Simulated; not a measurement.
# Atoms in CaPd₂

CaPd₂ (space group Fd3̄m, No. 227), with a = 7.607 Å. This is the relaxed structure, by PBEsol.

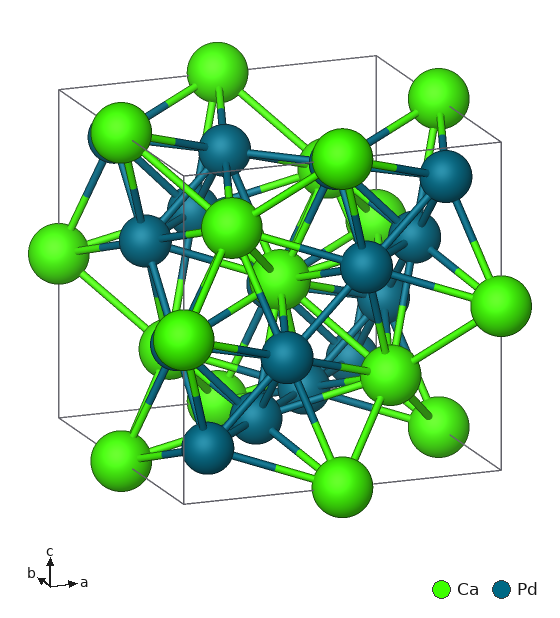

The frame is the conventional cell.

Around each Ca lie twelve Pd and four Ca, twelve at 3.15 Å and four at 3.29 Å. Each Pd has six Pd and six Ca neighbours, six at 2.69 Å and six at 3.15 Å, at the corners of a distorted icosahedron.

The conventional cell holds 8 formula units in 440.2 Å³, which makes a density of 7.63 g/cm³. The structure is taken as given: this run doesn't tell whether it is the form that the compound takes at room conditions.

Cost of the run (cell relaxation, PBEsol, CaPd2, 6 atoms, k-mesh 9×9×9, cutoff 420 eV): 56 s of wall time on 1 thread of Arm Neoverse V1, shared host.
